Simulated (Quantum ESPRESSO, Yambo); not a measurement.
Two runs on SiC (Moissanite).

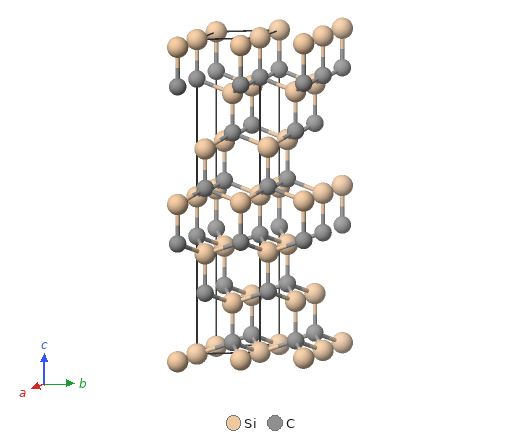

The structure (silicon light orange, carbon grey). Bonds to atoms that aren't drawn are left out. 2×2×1 cells are drawn. Some periodic images of atoms are drawn too.

The structure is hexagonal, space group P6_3mc (No. 186). The conventional cell has a = 3.081 Å, b = 3.081 Å, c = 15.125 Å, α = 90.00°, β = 90.00°, γ = 120.00°. Nearest to Si lie 4 C at 1.88 to 1.90 Å. Si has 4 C at 1.89 Å nearest. Nearest to Si lie 4 C at 1.89 Å. Nearest to C lie 4 Si at 1.88 to 1.89 Å. Nearest to C lie 4 Si at 1.89 Å. C has 4 Si at 1.89 to 1.90 Å nearest. Farther neighbours are not listed.

```xyz
12
Lattice="3.0810 0.0000 0.0000 -1.5405 2.6682 0.0000 0.0000 0.0000 15.1248" Properties=species:S:1:pos:R:3 pbc="T T T"
Si    0.0000    0.0000    0.0000
Si    0.0000    0.0000    7.5624
Si    0.0000    1.7788    2.5168
Si    1.5405    0.8894   10.0792
Si    1.5405    0.8894    5.0350
Si    0.0000    1.7788   12.5974
C     0.0000    1.7788    0.6231
C     1.5405    0.8894    8.1855
C     1.5405    0.8894    3.1460
C     0.0000    1.7788   10.7084
C     0.0000    0.0000    5.6658
C     0.0000    0.0000   13.2282
```

The cell and positions come from the Crystallography Open Database and are kept as given unless a step says otherwise.

The first (Yambo, G0W0 on PBE, norm-conserving files, 6×6×1 mesh, 235 bands, screening to 136.1 eV, Godby-Needs plasmon pole) moved the gap on the mesh from 2.02 eV to 2.62 eV.

Q: What gap does the second give (Yambo, one-shot Hartree-Fock on PBE, norm-conserving files, 6×6×1 mesh, 235 bands, static)?

8.55 eV, that is +5.93 eV from the first. Without screening, exchange opens the gap far too much.

The 6×6×1 mesh is coarse for this cell, which bears on the long-range parts of exchange and screening.

Measured cost of this study's runs, whether or not they are used above (SiC, 12 atoms, cutoff 74 Ry), on shared hosts:

| program | run | level | k-mesh | bands | screening cutoff | frequencies | hardware | wall time |
| --- | --- | --- | --- | --- | --- | --- | --- | --- |
| Quantum ESPRESSO's pw.x | SCF | PBE | 6×6×2 | – | – | – | 8 MPI ranks of AMD EPYC 7B13 (Zen 3) | 17 s |
| Quantum ESPRESSO's pw.x | states at fixed density | PBE | 6×6×1 | 542 | – | – | 8 MPI ranks of AMD EPYC 7B13 (Zen 3) | 64 s |

Each time is that of one step. Some steps read the files of earlier runs, which need not all be listed here.

[Paths, hosts, dates, memory and timing lines, banners, echoed tables and standing remarks are left out of the program output.]

[Logs are printed without paths, hosts, clocks, repeated set-up lines and the standing remarks that a program may print on its own settings, such as how far it seeks lower states.]

[Runs of the session that timed out or met a known fault of the program may be left out.]

[Hosts, paths, dates, database ids (printed as entryN), source tags and the programs' standing remarks are cut or masked in the printed files.]

[This study's Quantum ESPRESSO runs used version 7.5.]
